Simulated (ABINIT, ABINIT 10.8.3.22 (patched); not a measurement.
# A GW run on LiHF2 (C2/m) in ABINIT, with inputs changed

A base run on LiHF2 (C2/m), then changed inputs.

Main program and level: ABINIT 10.8.3.22 (patched build); PBEsol and many-body steps on it, plane waves.

## Step 1: The starting structure

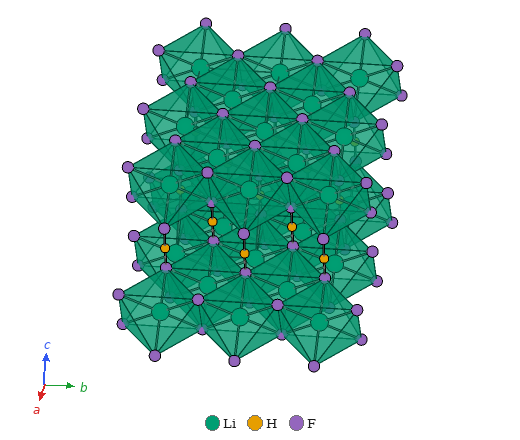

The cell as given, slightly off an axis (lithium teal, hydrogen orange, fluorine purple). 2×2×1 cells are drawn. This picture shows the conventional cell, with its axes. Some periodic images of atoms are drawn too.

The cell and positions are those that the Materials Project relaxed with its own functionals (PBE, PBE+U or r2SCAN), kept fixed.

## Step 2: Screening, 4×4×2 mesh, 20 bands, screening to 87.1 eV

This step: ABINIT 10.8.3.22 (patched build); RPA screening on PBEsol, plane waves, norm-conserving pseudopotentials.

The RPA dielectric matrix is built and inverted for each q.

File run.abi:

```
acell 3*1.0 Angstrom
rprim 
  2.547496000000 -1.534899000000 0.000000000000
  2.547496000000 1.534899000000 0.000000000000
  -2.526944000000 -0.000000000000 4.201520000000
ntypat 3
znucl 3 1 9
natom 4
typat 1 2 3 3
xred 
  0.000000000000 0.000000000000 0.000000000000
  0.000000000000 0.000000000000 0.500000000000
  0.209803000000 0.209803000000 0.750702000000
  0.790197000000 0.790197000000 0.249298000000
pp_dirpath "pseudos"
pseudos "Li.upf, H.upf, F.upf"
ecut 36
ngkpt 4 4 2
nshiftk 1
shiftk 0 0 0
kptopt 1
chksymbreak 0
istwfk *1
occopt 1
irdwfk 1
optdriver 3
nband 20
ecuteps 3.2
inclvkb 2
awtr 1
symchi 1
indata_prefix "in"
outdata_prefix "out"
tmpdata_prefix "tmp"
```

Run with:

```sh
abinit run.abi > log
```

Log:

```text
.Version 10.8.3.22 of ABINIT. v10.8.2 released Aug 2026.

 Symmetries : space group C2/m (# 12); Bravais mC (1-face-center monocl.)
[... echo of the input left out ...]
== DATASET  1 ==================================================================
-   mpi_nproc: 1, omp_nthreads: -1 (-1 if OMP is not activated)

--- !DatasetInfo
iteration_state: {dtset: 1, }
dimensions: {natom: 4, nkpt: 14, mband: 20, nsppol: 1, nspinor: 1, nspden: 1, mpw: 2327, }
cutoff_energies: {ecut:  36.0, pawecutdg:  -1.0, }
electrons: {nelect:   1.80000000E+01, charge:   0.00000000E+00, occopt:   1.00000000E+00, tsmear:   1.00000000E-02, }

 SCREENING: Calculation of the susceptibility and dielectric matrices

 Based on a program developped by R.W. Godby, V. Olevano, G. Onida, and L. Reining.
 Incorporated in ABINIT by V. Olevano, G.-M. Rignanese, and M. Torrent.
.Using double precision arithmetic ; gwpc =  8

[... cell and pseudopotentials left out ...]
--------------------------------------------------------------------------------

 ==== K-mesh for the wavefunctions ====
 Number of points in the irreducible wedge :    14
[... list of points left out ...]
 Together with  4 symmetry operations and time-reversal symmetry
 yields    32 points in the full Brillouin Zone.

 ==== Q-mesh for the screening function ====
 Number of points in the irreducible wedge :    14
[... list of points left out ...]
 Together with  4 symmetry operations and time-reversal symmetry
 yields    32 points in the full Brillouin Zone.

 setmesh: FFT mesh size selected  =    18x   18x   27
          total number of points  =         8748

 vcoul_init : cutoff-mode = AUXILIARY_FUNCTION
 q-points for optical limit:   1
     1)      0.000010    0.000020    0.000030

- screening: taking advantage of time-reversal symmetry
- Maximum band index for partially occupied states nbvw = 9
- Remaining bands to be divided among processors   nbcw = 11
- Number of bands treated by each node ~11

 Number of electrons calculated from density =   18.0000; Expected =   18.0000
 average of density, n =  0.081179
 r_s =    1.4327
 omega_plasma =   27.4839 [eV]

 calculating chi0 at frequencies [eV] :
  1    0.000000E+00    0.000000E+00
  2    0.000000E+00    2.748392E+01

--------------------------------------------------------------------------------
  q-point number  1        q = ( 0.000000, 0.000000, 0.000000) [r.l.u.]
--------------------------------------------------------------------------------
[... chi0 elements left out ...]
 For q-point:  0.000010 0.000020 0.000030
  dielectric constant =   2.0195
  dielectric constant without local fields =   2.0924

  Average fulfillment of the sum rule on Im[epsilon] for q-point    1 :     19.33  [%]
[... wings left out ...]
  q-point number  2        q = ( 0.250000, 0.000000, 0.000000) [r.l.u.]
--------------------------------------------------------------------------------
[... chi0 elements left out ...]
  Average fulfillment of the sum rule on Im[epsilon] for q-point    2 :     30.09  [%]

 [... 12 further q-points ...]
```

Run time: 6 s. Hardware: 1 MPI rank of Arm Neoverse V2, shared host; peak memory 0.17 GiB.

Numbers from this step:

```
ε∞ with local fields, on this mesh, along the program's q direction : 2.019
the same without local fields                                       : 2.092
plasma frequency                                                    : 27.48 eV
plane waves in the screening matrix                                 : 63
```

Local fields lower ε∞ by 3 %. On a Γ-centred mesh this coarse the value itself is usually too large, while a short band sum pulls it down.

## Step 3: Base

The self-energy is evaluated for the states that the input lists, and the levels follow from it, in one-shot runs by the linearised quasiparticle equation.

This step: G0W0 on PBEsol, plane waves, norm-conserving pseudopotentials.

Changes to run.abi since step 2:

```diff
@@ -25,8 +25,17 @@
 irdwfk 1
-optdriver 3
+optdriver 4
 nband 20
+gwcalctyp 0
+ecutsigx 36
+symsigma 1
+nkptgw 2
+kptgw 
+  0.0000000000 0.0000000000 0.5000000000
+  0.0000000000 0.0000000000 0.0000000000
+bdgw 
+  8 11
+  8 11
 ecuteps 3.2
-inclvkb 2
-awtr 1
-symchi 1
+irdscr 1
+ppmodel 1
 indata_prefix "in"
```

Run with:

```sh
abinit run.abi > log
```

Log:

```text
.Version 10.8.3.22 of ABINIT. v10.8.2 released Aug 2026.

 Symmetries : space group C2/m (# 12); Bravais mC (1-face-center monocl.)
[... echo of the input left out ...]
== DATASET  1 ==================================================================
-   mpi_nproc: 1, omp_nthreads: -1 (-1 if OMP is not activated)

--- !DatasetInfo
iteration_state: {dtset: 1, }
dimensions: {natom: 4, nkpt: 14, mband: 20, nsppol: 1, nspinor: 1, nspden: 1, mpw: 2327, }
cutoff_energies: {ecut:  36.0, pawecutdg:  -1.0, }
electrons: {nelect:   1.80000000E+01, charge:   0.00000000E+00, occopt:   1.00000000E+00, tsmear:   1.00000000E-02, }

 SIGMA: Calculation of the GW corrections

 Based on a program developped by R.W. Godby, V. Olevano, G. Onida, and L. Reining.
 Incorporated in ABINIT by V. Olevano, G.-M. Rignanese, and M. Torrent.
.Using double precision arithmetic ; gwpc =  8

[... cell and pseudopotentials left out ...]
--------------------------------------------------------------------------------

 ==== K-mesh for the wavefunctions ====
 Number of points in the irreducible wedge :    14
[... list of points left out ...]
 Together with  4 symmetry operations and time-reversal symmetry
 yields    32 points in the full Brillouin Zone.

 ==== Q-mesh for screening function ====
 Number of points in the irreducible wedge :    14
[... list of points left out ...]
 Together with  4 symmetry operations and time-reversal symmetry
 yields    32 points in the full Brillouin Zone.

 vcoul_init : cutoff-mode = AUXILIARY_FUNCTION
 q-points for optical limit:   1
     1)      0.000010    0.000020    0.000030
 setmesh: FFT mesh size selected  =    27x   27x   45
          total number of points  =        32805

 Number of electrons calculated from density =   18.0000; Expected =   18.0000
 average of density, n =  0.081179
 r_s =    1.4327
 omega_plasma =   27.4839 [eV]

 === KS Band Gaps ===
  >>>> For spin  1
   Minimum direct gap =   8.5313 [eV], located at k-point      :   0.0000  0.0000  0.0000
   Fundamental gap    =   8.4081 [eV], Top of valence bands at :   0.0000  0.0000  0.5000
                                       Bottom of conduction at :   0.0000  0.0000  0.0000
 SIGMA fundamental parameters:
 PLASMON POLE MODEL  1
 number of plane-waves for SigmaX                 2327
 number of plane-waves for SigmaC and W             63
 number of plane-waves for wavefunctions          2327
 number of bands                                    20
 number of independent spin polarizations            1
 number of spinorial components                      1
 number of k-points in IBZ                          14
 number of q-points in IBZ                          14
 number of symmetry operations                       4
 number of k-points in BZ                           32
 number of q-points in BZ                           32
 number of frequencies for dSigma/dE                 9
 frequency step for dSigma/dE [eV]                0.25
 number of omega for Sigma on real axis              0
 max omega for Sigma on real axis  [eV]           0.00
 zcut for avoiding poles [eV]                     0.10

 EPSILON^-1 parameters (SCR file):
 dimension of the eps^-1 matrix on file             63
 dimension of the eps^-1 matrix used                63
 number of plane-waves for wavefunctions          2327
 number of bands                                    20
 number of q-points in IBZ                          14
 number of frequencies                               2
 number of real frequencies                          1
 number of imag frequencies                          1

 matrix elements of self-energy operator (all in [eV])

 Perturbative Calculation

--- !SelfEnergy_ee
iteration_state: {dtset: 1, }
kpoint     : [   0.000,    0.000,    0.500, ]
spin       : 1
KS_gap     :    9.591
QP_gap     :   14.479
Delta_QP_KS:    4.888
data: !SigmaeeData |
     Band     E0 <VxcDFT>   SigX SigC(E0)      Z dSigC/dE  Sig(E)    E-E0       E
        8  -2.711 -22.449 -30.373   4.838   0.831  -0.203 -25.013  -2.564  -5.275
        9  -2.601 -22.716 -30.636   4.813   0.832  -0.202 -25.301  -2.585  -5.185
       10   6.990 -10.436  -5.691  -2.185   0.900  -0.111  -8.132   2.303   9.294
       11   9.683 -11.936  -6.668  -2.312   0.894  -0.118  -9.293   2.644  12.326

--- !SelfEnergy_ee
iteration_state: {dtset: 1, }
kpoint     : [   0.000,    0.000,    0.000, ]
spin       : 1
KS_gap     :    8.531
QP_gap     :   13.074
Delta_QP_KS:    4.542
data: !SigmaeeData |
     Band     E0 <VxcDFT>   SigX SigC(E0)      Z dSigC/dE  Sig(E)    E-E0       E
        8  -2.809 -22.503 -30.483   4.818   0.831  -0.203 -25.131  -2.628  -5.437
        9  -2.724 -23.300 -30.563   4.440   0.837  -0.195 -25.662  -2.362  -5.086
       10   5.807 -10.780  -6.129  -2.233   0.902  -0.109  -8.600   2.181   7.988
       11  10.146  -8.563  -3.435  -2.365   0.906  -0.103  -6.059   2.504  12.650

== END DATASET(S) ==============================================================
================================================================================

 -outvars: echo values of variables after computation  --------
           etotal      0.0000000000E+00
            nband          20
             nkpt          14
          spgroup          12
 [... the other variables as echoed above ...]

 Calculation completed.
```

Elapsed: 2.6 s, on 1 MPI rank; peak memory 0.17 GiB.

Numbers from this step:

```
G0W0 gap on the points computed              : 13.07 eV
starting gap on the mesh                     : 8.408 eV
k of the valence top                         : 0, 0, 0
k of the conduction bottom                   : 0, 0, 0
Z at the valence top                         : 0.837
Z at the conduction bottom                   : 0.902
least direct G0W0 gap on the computed points : 13.07 eV
```

The gap on the mesh goes from 8.41 eV to 13.07 eV, a correction of +4.67 eV.

## Step 4: Broadening of the poles

Changes to run.abi since step 3:

```diff
@@ -40,2 +40,3 @@
 ppmodel 1
+zcut 0.01 eV
 indata_prefix "in"
```

Run with:

```sh
abinit run.abi > log
```

Log:

```text
.Version 10.8.3.22 of ABINIT. v10.8.2 released Aug 2026.

 Symmetries : space group C2/m (# 12); Bravais mC (1-face-center monocl.)
[... echo of the input left out ...]
== DATASET  1 ==================================================================
-   mpi_nproc: 1, omp_nthreads: -1 (-1 if OMP is not activated)

--- !DatasetInfo
iteration_state: {dtset: 1, }
dimensions: {natom: 4, nkpt: 14, mband: 20, nsppol: 1, nspinor: 1, nspden: 1, mpw: 2327, }
cutoff_energies: {ecut:  36.0, pawecutdg:  -1.0, }
electrons: {nelect:   1.80000000E+01, charge:   0.00000000E+00, occopt:   1.00000000E+00, tsmear:   1.00000000E-02, }

 SIGMA: Calculation of the GW corrections

 Based on a program developped by R.W. Godby, V. Olevano, G. Onida, and L. Reining.
 Incorporated in ABINIT by V. Olevano, G.-M. Rignanese, and M. Torrent.
.Using double precision arithmetic ; gwpc =  8

[... cell and pseudopotentials left out ...]
--------------------------------------------------------------------------------

 ==== K-mesh for the wavefunctions ====
 Number of points in the irreducible wedge :    14
[... list of points left out ...]
 Together with  4 symmetry operations and time-reversal symmetry
 yields    32 points in the full Brillouin Zone.

 ==== Q-mesh for screening function ====
 Number of points in the irreducible wedge :    14
[... list of points left out ...]
 Together with  4 symmetry operations and time-reversal symmetry
 yields    32 points in the full Brillouin Zone.

 vcoul_init : cutoff-mode = AUXILIARY_FUNCTION
 q-points for optical limit:   1
     1)      0.000010    0.000020    0.000030
 setmesh: FFT mesh size selected  =    27x   27x   45
          total number of points  =        32805

 Number of electrons calculated from density =   18.0000; Expected =   18.0000
[...]
number of omega for Sigma on real axis              0
 max omega for Sigma on real axis  [eV]           0.00
 zcut for avoiding poles [eV]                     0.01

 EPSILON^-1 parameters (SCR file):
 dimension of the eps^-1 matrix on file             63
 dimension of the eps^-1 matrix used                63
 number of plane-waves for wavefunctions          2327
 number of bands                                    20
 number of q-points in IBZ                          14
 number of frequencies                               2
 number of real frequencies                          1
 number of imag frequencies                          1

 matrix elements of self-energy operator (all in [eV])

 Perturbative Calculation

--- !SelfEnergy_ee
iteration_state: {dtset: 1, }
kpoint     : [   0.000,    0.000,    0.500, ]
spin       : 1
KS_gap     :    9.591
QP_gap     :   14.479
Delta_QP_KS:    4.888
data: !SigmaeeData |
     Band     E0 <VxcDFT>   SigX SigC(E0)      Z dSigC/dE  Sig(E)    E-E0       E
        8  -2.711 -22.449 -30.373   4.838   0.831  -0.203 -25.013  -2.564  -5.275
        9  -2.601 -22.716 -30.636   4.813   0.832  -0.202 -25.301  -2.585  -5.185
       10   6.990 -10.436  -5.691  -2.185   0.900  -0.111  -8.132   2.303   9.294
[...]
--- !SelfEnergy_ee
iteration_state: {dtset: 1, }
kpoint     : [   0.000,    0.000,    0.000, ]
spin       : 1
KS_gap     :    8.531
QP_gap     :   13.074
Delta_QP_KS:    4.542
data: !SigmaeeData |
     Band     E0 <VxcDFT>   SigX SigC(E0)      Z dSigC/dE  Sig(E)    E-E0       E
[...]
10   5.807 -10.780  -6.129  -2.233   0.902  -0.109  -8.600   2.181   7.988
       11  10.146  -8.563  -3.435  -2.365   0.906  -0.103  -6.059   2.504  12.650

== END DATASET(S) ==============================================================
================================================================================

 -outvars: echo values of variables after computation  --------
           etotal      0.0000000000E+00
            nband          20
             nkpt          14
          spgroup          12
 [... the other variables as echoed above ...]

 Calculation completed.
```

It took 2.6 s on 1 MPI rank; peak memory 0.17 GiB.

This step gave:

| Item | Value |
| --- | --- |
| G0W0 gap on the points computed | 13.07 eV |
| starting gap on the mesh | 8.408 eV |
| k of the valence top | 0, 0, 0 |
| k of the conduction bottom | 0, 0, 0 |
| Z at the valence top | 0.837 |
| Z at the conduction bottom | 0.902 |
| least direct G0W0 gap on the computed points | 13.07 eV |

Against G0W0 in ABINIT (4×4×2 mesh, 20 bands, screening to 87.1 eV, Godby-Needs plasmon pole), the gap moves by +0.000 eV.

## Step 5: Exchange cutoff

Changes to run.abi since step 4:

```diff
@@ -28,3 +28,3 @@
 gwcalctyp 0
-ecutsigx 36
+ecutsigx 72
 symsigma 1
@@ -40,3 +40,2 @@
 ppmodel 1
-zcut 0.01 eV
 indata_prefix "in"
```

Run with:

```sh
abinit run.abi > log
```

Log:

```text
.Version 10.8.3.22 of ABINIT. v10.8.2 released Aug 2026.

 Symmetries : space group C2/m (# 12); Bravais mC (1-face-center monocl.)
[... echo of the input left out ...]
== DATASET  1 ==================================================================
-   mpi_nproc: 1, omp_nthreads: -1 (-1 if OMP is not activated)

--- !DatasetInfo
iteration_state: {dtset: 1, }
dimensions: {natom: 4, nkpt: 14, mband: 20, nsppol: 1, nspinor: 1, nspden: 1, mpw: 2327, }
cutoff_energies: {ecut:  36.0, pawecutdg:  -1.0, }
electrons: {nelect:   1.80000000E+01, charge:   0.00000000E+00, occopt:   1.00000000E+00, tsmear:   1.00000000E-02, }

 SIGMA: Calculation of the GW corrections

 Based on a program developped by R.W. Godby, V. Olevano, G. Onida, and L. Reining.
 Incorporated in ABINIT by V. Olevano, G.-M. Rignanese, and M. Torrent.
.Using double precision arithmetic ; gwpc =  8

[... cell and pseudopotentials left out ...]
--------------------------------------------------------------------------------

 ==== K-mesh for the wavefunctions ====
 Number of points in the irreducible wedge :    14
[... list of points left out ...]
 Together with  4 symmetry operations and time-reversal symmetry
 yields    32 points in the full Brillouin Zone.

 ==== Q-mesh for screening function ====
 Number of points in the irreducible wedge :    14
[... list of points left out ...]
 Together with  4 symmetry operations and time-reversal symmetry
 yields    32 points in the full Brillouin Zone.

 vcoul_init : cutoff-mode = AUXILIARY_FUNCTION
 q-points for optical limit:   1
     1)      0.000010    0.000020    0.000030
 setmesh: FFT mesh size selected  =    36x   36x   54
          total number of points  =        69984

 Number of electrons calculated from density =   18.0000; Expected =   18.0000
[...]
number of omega for Sigma on real axis              0
 max omega for Sigma on real axis  [eV]           0.00
 zcut for avoiding poles [eV]                     0.10

 EPSILON^-1 parameters (SCR file):
 dimension of the eps^-1 matrix on file             63
 dimension of the eps^-1 matrix used                63
 number of plane-waves for wavefunctions          2327
 number of bands                                    20
 number of q-points in IBZ                          14
 number of frequencies                               2
 number of real frequencies                          1
 number of imag frequencies                          1

 matrix elements of self-energy operator (all in [eV])

 Perturbative Calculation

--- !SelfEnergy_ee
iteration_state: {dtset: 1, }
kpoint     : [   0.000,    0.000,    0.500, ]
spin       : 1
KS_gap     :    9.591
QP_gap     :   14.486
Delta_QP_KS:    4.895
data: !SigmaeeData |
     Band     E0 <VxcDFT>   SigX SigC(E0)      Z dSigC/dE  Sig(E)    E-E0       E
        8  -2.711 -22.449 -30.382   4.838   0.831  -0.203 -25.021  -2.571  -5.282
        9  -2.601 -22.716 -30.646   4.813   0.832  -0.202 -25.309  -2.593  -5.193
       10   6.990 -10.436  -5.693  -2.185   0.900  -0.111  -8.134   2.302   9.292
[...]
--- !SelfEnergy_ee
iteration_state: {dtset: 1, }
kpoint     : [   0.000,    0.000,    0.000, ]
spin       : 1
KS_gap     :    8.531
QP_gap     :   13.082
Delta_QP_KS:    4.550
data: !SigmaeeData |
     Band     E0 <VxcDFT>   SigX SigC(E0)      Z dSigC/dE  Sig(E)    E-E0       E
[...]
10   5.807 -10.780  -6.130  -2.233   0.902  -0.109  -8.600   2.180   7.988
       11  10.146  -8.563  -3.435  -2.365   0.906  -0.103  -6.059   2.504  12.650

== END DATASET(S) ==============================================================
================================================================================

 -outvars: echo values of variables after computation  --------
           etotal      0.0000000000E+00
            nband          20
             nkpt          14
          spgroup          12
 [... the other variables as echoed above ...]

 Calculation completed.
```

Elapsed: 3.2 s, on 1 MPI rank; peak memory 0.22 GiB.

Numbers from this step:

| Quantity | Value |
| --- | --- |
| G0W0 gap on the points computed | 13.08 eV |
| starting gap on the mesh | 8.408 eV |
| k of the valence top | 0, 0, 0 |
| k of the conduction bottom | 0, 0, 0 |
| Z at the valence top | 0.837 |
| Z at the conduction bottom | 0.902 |
| least direct G0W0 gap on the computed points | 13.08 eV |

[end of part 1 of 3]

[Paths, hosts, dates, memory and timing lines, banners, echoed tables and standing remarks are left out of the program output.]

[Logs are printed without paths, hosts, clocks, repeated set-up lines and the standing remarks that a program may print on its own settings, such as how far it seeks lower states.]

[Runs of the session that timed out or met a known fault of the program may be left out.]

[Hosts, paths, dates, database ids (printed as entryN), source tags and the programs' standing remarks are cut or masked in the printed files.]

[G0W0 gaps are taken among the corrected bands and points alone; a level outside them can change the order at an edge.]

[Where the unnamed code stands beside ABINIT at settings called matched, ABINIT's density can come from a denser mesh and the files from another edition; pairs whose starting gaps differed by over 0.03 eV were left out, so agreement reads better than it is.]
